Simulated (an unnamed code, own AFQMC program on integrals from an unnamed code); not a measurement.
# The gold atom (doublet): AFQMC on the coupled-cluster ladder, def2-SVP, part 2 of 2

unnamed code, Gaussian basis, and an in-house AFQMC program on its integrals; all values are calculated; def2-SVP, frozen cores. The steps go on from the part before.

### Step 9. CCSDT(Q) on UHF

in.yaml reads:

```yaml
crystal:
  periodic: [false, false, false]
  atoms:
    - {symbol: Au, position_ang: [0.000000, 0.000000, 0.000000]}
basis:
  gaussian: {orbitals: def2-SVP}
magnetization: {spin_polarized: true, initial_magnetization: 1}
correlation: {method: ccsdt_q, electrons: outside_noble_gas}
```

On the command line:

```console
$ dft run in.yaml --threads 1 --pin off --events-out ev --progress --plain --max-ram 24576MiB --backend cuda --devices 0, --max-vram 18GiB
```

Log, shortened:

```text
Functional definition: HF
  name "HF"
  cite "Fock, Z. Phys. 61, 126 (1930) doi:10.1007/BF01340294"
  parent pbe
[...]
320 factors; integrals over basis functions are off by at most 5.5e-8 eV
[...]
mean field -3667.69112899 eV, -134.7851629400 hartree, gradient 1.5e-6 eV, S^2 0.752635; 3 other end points of the search recorded, 0 dependent functions left out
determinant -3667.69112899 eV, -134.7851629400 hartree, with singles and doubles -3674.21821253 eV, -135.0250288358 hartree
determinant -3665.85234556 eV, -134.7175888955 hartree, with singles and doubles -3672.34173989 eV, -134.9560697385 hartree
4 core orbitals not correlated: weight in the atoms' cores, before any rotation towards them, 1.000 or more for the frozen orbitals, at most 0.000 for the correlated occupied ones
reference -3667.69112899 eV, -134.7851629400 hartree; 6, 5 occupied and 22, 23 virtual orbitals, 320 factors
second order -6.85048935 eV of doubles, -0.00000000 eV of singles
cycle   1  -6.40031836 eV  change    4.5e-1 eV  update   6.5e-2
[...]
cycle  11  -6.63112297 eV  change   -1.7e-7 eV  update   2.3e-7
perturbative correction -0.00488187 eV, -0.0001794055 hartree
Total energy: -3674.32713383 eV, -135.0290316198 hartree
```

Run time: 19 s. Hardware: 1 × NVIDIA H100 80GB HBM3 with 1 thread of AMD EPYC 7R13 (Zen 3), shared host.

From the report: ⟨S²⟩ of the determinant 0.753 (pure doublet: 0.75); correlation -6.6360 eV; T1 0.013; largest double amplitude 0.03.

### Step 10. CCSDTQ on UHF

in.yaml, as its differences from that of step 9:

```diff
@@ -7,2 +7,2 @@
 magnetization: {spin_polarized: true, initial_magnetization: 1}
-correlation: {method: ccsdt_q, electrons: outside_noble_gas}
+correlation: {method: ccsdtq, electrons: outside_noble_gas}
```

Same command.

Log, shortened:

```text
Functional definition: HF
  name "HF"
  cite "Fock, Z. Phys. 61, 126 (1930) doi:10.1007/BF01340294"
  parent pbe
[...]
320 factors; integrals over basis functions are off by at most 5.5e-8 eV
[...]
mean field -3667.69112899 eV, -134.7851629400 hartree, gradient 1.5e-6 eV, S^2 0.752635; 3 other end points of the search recorded, 0 dependent functions left out
determinant -3667.69112899 eV, -134.7851629400 hartree, with singles and doubles -3674.21821253 eV, -135.0250288358 hartree
determinant -3665.85234556 eV, -134.7175888955 hartree, with singles and doubles -3672.34173989 eV, -134.9560697385 hartree
4 core orbitals not correlated: weight in the atoms' cores, before any rotation towards them, 1.000 or more for the frozen orbitals, at most 0.000 for the correlated occupied ones
reference -3667.69112899 eV, -134.7851629400 hartree; 6, 5 occupied and 22, 23 virtual orbitals, 320 factors
second order -6.85048935 eV of doubles, -0.00000000 eV of singles
cycle   1  -6.40031836 eV  change    4.5e-1 eV  update   6.5e-2
[...]
cycle  12  -6.63685168 eV  change   -8.2e-7 eV  update   1.1e-6
Total energy: -3674.32798067 eV, -135.0290627405 hartree
```

Run time: 50 s. Hardware: 1 × NVIDIA H100 80GB HBM3 with 1 thread of AMD EPYC 7R13 (Zen 3), shared host.

From the report: ⟨S²⟩ of the determinant 0.753 (pure doublet: 0.75); correlation -6.6369 eV; T1 0.013; largest double amplitude 0.03.

### Step 11. Phaseless AFQMC, CISD trial on UHF

It reads the integrals that the CCSD(T) run on this determinant wrote.

On the command line:

```console
$ afqmc ham --method phaseless --trial cisd --walkers 4000 --populations 20 --least-time 60 --time-step 0.005 --steps-per-block 50 --equilibration-blocks 40 --max-blocks 4000 --target-error 0.00012 --factor-cut 1e-05 --start spin_pure --seed 5900 --release-times 0.24,0.5,1,1.5 --release-step 0.02 --release-every 3 --taylor-order 6
```

Log:

```text
orbitals 28  electrons 6 5  factors 205 of 214
reference energy -134.78516280 Eh
CCSD correlation -0.23986113 Eh in 7 cycles, weight of the determinant in the CISD state 0.9303
energy of the start -135.024965 Eh
 block  time / (1/Eh)  mean weight  energy / Eh
     1     0.250  0.9997  -135.022789
     2     0.500  1.0000  -135.025083
     3     0.750  1.0000  -135.026553
     4     1.000  1.0000  -135.027509
     5     1.250  1.0002  -135.027898
     6     1.500  0.9999  -135.028501
     7     1.750  1.0001  -135.028652
     8     2.000  1.0001  -135.028537
     9     2.250  1.0001  -135.028687
    10     2.500  1.0002  -135.028656
    11     2.750  1.0002  -135.028809
    13     3.250  1.0001  -135.028851
    15     3.750  0.9999  -135.028469
    17     4.250  1.0002  -135.029196
    19     4.750  0.9997  -135.028847
    21     5.250  0.9999  -135.029303
    23     5.750  0.9999  -135.029174
    25     6.250  0.9999  -135.029021
    27     6.750  0.9999  -135.029210
    29     7.250  1.0002  -135.028876
    31     7.750  1.0002  -135.029042
    33     8.250  0.9998  -135.028744
    35     8.750  1.0003  -135.029079
    37     9.250  1.0000  -135.028622
    39     9.750  0.9999  -135.028523
    41    10.250  0.9999  -135.028768
    43    10.750  1.0002  -135.028624
    45    11.250  1.0002  -135.028698
    47    11.750  1.0001  -135.029666
    49    12.250  1.0002  -135.029771
    51    12.750  0.9999  -135.028950
    53    13.250  0.9999  -135.028792
    55    13.750  1.0001  -135.029063
    57    14.250  1.0000  -135.028757
    59    14.750  1.0000  -135.029108
    61    15.250  1.0002  -135.029361
    63    15.750  0.9998  -135.028636
    65    16.250  1.0003  -135.029136
    67    16.750  0.9999  -135.029360
    69    17.250  1.0000  -135.029475
    71    17.750  1.0002  -135.029110
    73    18.250  0.9996  -135.028903
    75    18.750  1.0001  -135.028201
    77    19.250  0.9996  -135.028696
    79    19.750  1.0000  -135.029372
    81    20.250  1.0000  -135.029362
    83    20.750  1.0001  -135.028511
    85    21.250  1.0000  -135.028991
    87    21.750  1.0003  -135.029601
    89    22.250  1.0000  -135.028691
error from the spread of 20 populations
released: time / (1/Eh)  energy / Eh  error  mean overlap
  0.24  -135.029081  0.000082  0.9991
  0.50  -135.029106  0.000083  0.9991
  1.00  -135.028992  0.000059  1.0000
  1.50  -135.028956  0.000074  1.0003
energy -135.029029 +/- 0.000086 Eh
```

Hardware: 1 × NVIDIA H100 80GB HBM3 with 1 thread of AMD EPYC 7R13 (Zen 3), shared host.

Energy -3674.3271 ± 0.0024 eV. Caveats: constraint bias not in the error.

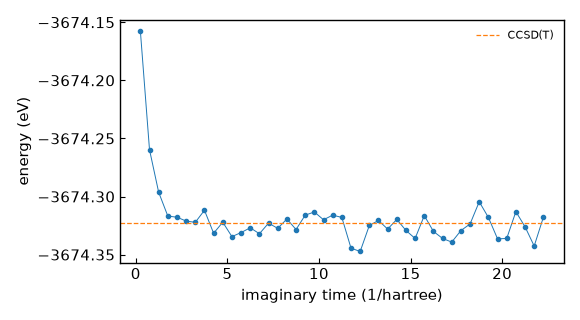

Block energies along the walk.

### Step 12. Phaseless AFQMC, single-determinant trial on UHF

It reads the integrals that the CCSD(T) run on this determinant wrote.

On the command line:

```console
$ afqmc ham --method phaseless --trial hf --walkers 4000 --populations 20 --least-time 40 --time-step 0.005 --steps-per-block 20 --equilibration-blocks 160 --max-blocks 4000 --target-error 0.0006 --factor-cut 1e-05 --start spin_pure --seed 8972 --taylor-order 6
```

Log:

```text
orbitals 28  electrons 6 5  factors 205 of 214
reference energy -134.78516280 Eh
CCSD correlation -0.23986113 Eh in 7 cycles, weight of the determinant in the CISD state 0.9303
energy of the start -134.785210 Eh
 block  time / (1/Eh)  mean weight  energy / Eh
     1     0.100  1.0013  -134.864843
     2     0.200  1.0023  -134.915514
     3     0.300  1.0021  -134.949393
     4     0.400  1.0016  -134.970090
     5     0.500  1.0014  -134.985219
     6     0.600  1.0016  -134.996685
     7     0.700  1.0012  -135.004608
     8     0.800  1.0008  -135.009569
     9     0.900  1.0007  -135.011778
    10     1.000  1.0003  -135.016263
    19     1.900  1.0000  -135.023699
    28     2.800  1.0001  -135.027470
    37     3.700  1.0001  -135.035491
    46     4.600  1.0003  -135.027954
    55     5.500  1.0003  -135.027751
    64     6.400  1.0002  -135.030505
    73     7.300  1.0001  -135.027921
    82     8.200  1.0002  -135.028022
    91     9.100  0.9998  -135.033411
   100    10.000  0.9995  -135.029106
   109    10.900  1.0000  -135.025489
   118    11.800  0.9998  -135.022843
   127    12.700  0.9999  -135.026262
   136    13.600  0.9997  -135.030076
   145    14.500  0.9996  -135.027543
   154    15.400  1.0000  -135.026753
   163    16.300  1.0004  -135.025522
   172    17.200  1.0003  -135.028252
   181    18.100  1.0002  -135.032326
   190    19.000  1.0000  -135.030943
   199    19.900  1.0003  -135.027619
   208    20.800  1.0001  -135.030834
   217    21.700  1.0004  -135.029088
   226    22.600  0.9997  -135.030867
   235    23.500  0.9999  -135.021209
   244    24.400  1.0001  -135.027633
   253    25.300  1.0003  -135.026005
   262    26.200  0.9999  -135.027110
   271    27.100  0.9999  -135.024528
   280    28.000  1.0004  -135.034308
   289    28.900  1.0001  -135.031667
   298    29.800  1.0000  -135.026103
   307    30.700  1.0001  -135.029298
   316    31.600  0.9995  -135.029809
   325    32.500  1.0000  -135.024308
   334    33.400  0.9994  -135.029773
   343    34.300  1.0001  -135.030305
   352    35.200  1.0000  -135.022285
   361    36.100  0.9996  -135.027086
   370    37.000  1.0000  -135.019869
error from the spread of 20 populations
energy -135.028384 +/- 0.000586 Eh
```

Energy -3674.3095 ± 0.0159 eV. Caveats: constraint bias not in the error.

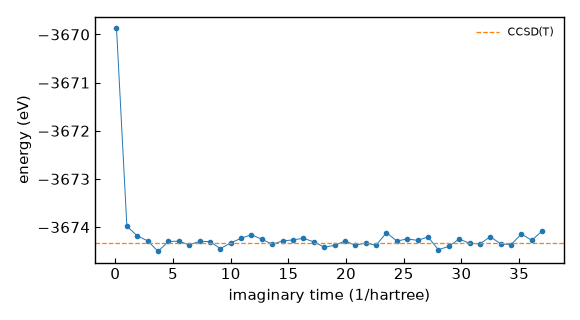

Block energies along the walk.

### Step 13. Free-projection AFQMC, CISD trial on UHF

It reads the integrals that the CCSD(T) run on this determinant wrote.

On the command line:

```console
$ afqmc ham --method free --trial cisd --walkers 4000 --time-step 0.03 --max-blocks 4000 --target-error 0.00024 --factor-cut 1e-05 --seed 5419 --times 0,0.21,0.42,0.81,1.2,1.8,2.4,3 --taylor-order 8
```

Log:

```text
orbitals 28  electrons 6 5  factors 205 of 214
reference energy -134.78516280 Eh
CCSD correlation -0.23986113 Eh in 7 cycles, weight of the determinant in the CISD state 0.9303
repeat  energy at the last time / Eh  error
    10  -135.029068  0.000140
    20  -135.029150  0.000090
    30  -135.029129  0.000075
time / (1/Eh)  energy / Eh  error  mean overlap
  0.00  -135.024961  0.000032  1.0748
  0.21  -135.027002  0.000041  1.0746
  0.42  -135.027888  0.000042  1.0745
  0.81  -135.028553  0.000035  1.0740
  1.20  -135.028840  0.000040  1.0740
  1.80  -135.029012  0.000045  1.0726
  2.40  -135.028985  0.000060  1.0750
  3.00  -135.029136  0.000073  1.0750
energy -135.029136 +/- 0.000073 Eh
```

Hardware: 1 × NVIDIA H100 80GB HBM3 with 1 thread of AMD EPYC 7R13 (Zen 3), shared host.

Energy -3674.3300 ± 0.0020 eV. Caveats: remainder of the start not in the error.

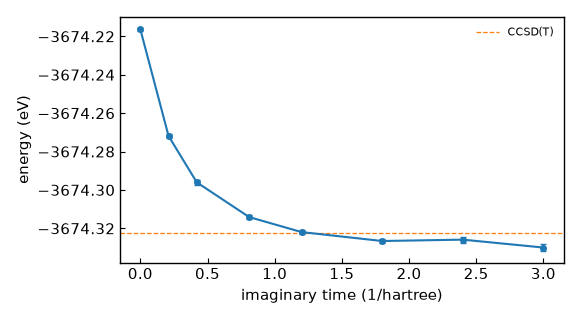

Energy against projection time, with error bars.

### Step 14. All levels side by side

On the UHF determinant, counted from CCSDTQ (a yardstick, not exact):

```tsv
level	energy (eV)	from CCSDTQ (kcal/mol)	statistical error (kcal/mol)
HF	-3667.6911	+153.05	
MP2	-3674.5414	-4.92	
CCSD	-3674.2181	+2.53	
CCSD(T)	-3674.3225	+0.13	
CCSDT(Q)	-3674.3271	+0.02	
CCSDTQ	-3674.3280	0.00	
Phaseless AFQMC, CISD trial, step 0.005, 4000 walkers	-3674.3271	+0.02	0.05
Phaseless AFQMC, single-determinant trial, step 0.005, 4000 walkers	-3674.3095	+0.43	0.37
Free-projection AFQMC, CISD trial, step 0.03, 4000 walkers	-3674.3300	-0.05	0.05
```

The functionals' totals stand on their own zeros and serve differences with other points: PBE -3693.675 eV; r2SCAN -3694.047 eV; PBE0 -3692.497 eV; B3LYP -3694.083 eV; wB97M-V -3690.197 eV; B2PLYP -3686.115 eV.

### Step 15. Summary of results

What follows sums up all 2 parts.

```
                                                    quantity                  value
                                  CCSD(T) on UHF from CCSDTQ         +0.13 kcal/mol
              Phaseless AFQMC, CISD trial on UHF from CCSDTQ  +0.02 ± 0.05 kcal/mol
Phaseless AFQMC, single-determinant trial on UHF from CCSDTQ  +0.43 ± 0.37 kcal/mol
        Free-projection AFQMC, CISD trial on UHF from CCSDTQ  -0.05 ± 0.05 kcal/mol
```

In words: On UHF the phaseless walk with the CISD trial lies +0.02 kcal/mol from CCSDTQ, within three error bars. Free projection has no constraint; at the last time it gives -0.05 ± 0.05 kcal/mol, and from a start that isn't spin pure other spins can mix in. Error bars are statistical and leave out the constraint, the time step and what remains of the start. Au carries a core potential, and spin-orbit coupling is left out.
